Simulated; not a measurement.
# Bi2Pd (Urvantsevite): B_T against temperature, fitted and tested on a withheld row

System: Bi2Pd (Urvantsevite), 2 Bi and 1 Pd in the cell, space group I4/mmm. Cell as run: a = 6.824, b = 6.824, c = 6.824 Å, angles 151.5, 151.5, 40.8°, 3 atoms. From the study “How Bi2Pd (Urvantsevite, I4/mmm) expands on warming”.

Method: DFT PBEsol, scalar-relativistic, plane waves, PAW; PAW set soft_1. Settings shared by all rows: cutoff 487.2 eV, 20×20×20 k-mesh, Methfessel-Paxton occupations, smearing width 0.2 eV, search for lower states off, menu sort level, 4×4×4 q-mesh, PAW set soft 1. The program's warnings: phonon interpolation lacks quadrupole term and thermal expansion settings. C_P at room temperature is 104 % of the classical 3R an atom; C_V is 101 %, and the rest is expansion work. In this metal the study includes the electrons' free energy, which adds a term that grows with temperature, so the heat capacities need not level off at 3R.

Quasi-harmonic; a, b, c are the run's own cell vectors.

Results; the value marked ? is withheld:

```
temperature (K)  B_T (GPa)
              0      63.59
             50      63.17
            100      62.47
            150      61.75
            200      61.02
            250      60.28
         298.15      59.56
            300      59.54
            350      58.78
            400      58.00
            450      57.22
            500          ?
            550      55.62
            600      54.79
            650      53.96
            700      53.11
            750      52.24
```

Q: What B_T should the row at temperature = 500 K hold? Fit a suitable law to the other rows.

**Law.** Once most modes are excited, both the growth of the volume and the vibrations' own part of the curvature go almost in proportion to T, so B_T is close to a straight line. Only rows from 300 K up are used. In symbols, B_T = c0 + c1 τ, τ = T/100 K, with B_T in GPa.

**Fit.** Least squares on 9 rows: the means are 5.27778 for τ and 55.9178 for the value; the sums about the means are Sxx = 20.5556 and Sxy = -33.2944. So c1 = Sxy/Sxx = -1.6197 and c0 = 55.9178 − c1 × 5.27778 = 64.4664.

```
temperature (K)    τ  computed     fit  computed − fit
            300    3     59.54  59.607          -0.067
            350  3.5     58.78  58.797          -0.017
            400    4     58.00  57.988           0.012
            450  4.5     57.22  57.178           0.042
            550  5.5     55.62  55.558           0.062
            600    6     54.79  54.748           0.042
            650  6.5     53.96  53.938           0.022
            700    7     53.11  53.128          -0.018
            750  7.5     52.24  52.319          -0.079
```

The modulus falls by 1.62 GPa for each 100 K, 2.7 % of its value at 300 K.

**Prediction.** At temperature = 500 K, τ = 5, so the law predicts 56.368 GPa. The computed value is 56.43 GPa, 0.062 above the prediction (0.1 % of it). The row lies between fitted rows, so this is an interpolation. The miss is 1.3 times the rms residual of the fit, 0.046.

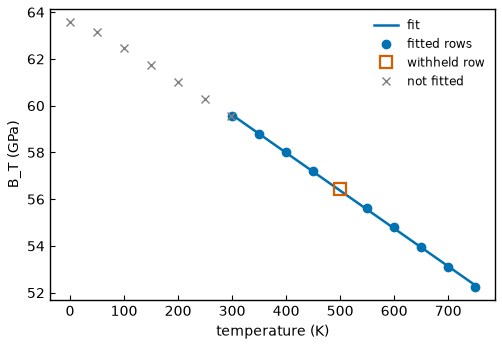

The rows, the fitted law and the withheld row.

Measured cost: 26 min on 1 × NVIDIA GB200 (shared by up to 2 runs) with 18 threads of Arm Neoverse V2, shared host (DFPT phonons and thermal expansion, PBEsol, Bi2Pd, 3 atoms, k-mesh 20×20×20, cutoff 487.2 eV, q-mesh 4×4×4).

[Logs are printed without paths, hosts, clocks, repeated set-up lines and the standing remarks that a program may print on its own settings, such as how far it seeks lower states.]

[Hosts, paths, dates, database ids (printed as entryN), source tags and the programs' standing remarks are cut or masked in the printed files.]

[A step with changed settings may run another functional than the one named; its input shows which.]

[Pressures of single members of a volume series are the stress at the run's cutoff; with an incomplete basis they can lie off −dE/dV of the same runs, and they are not shown converged.]
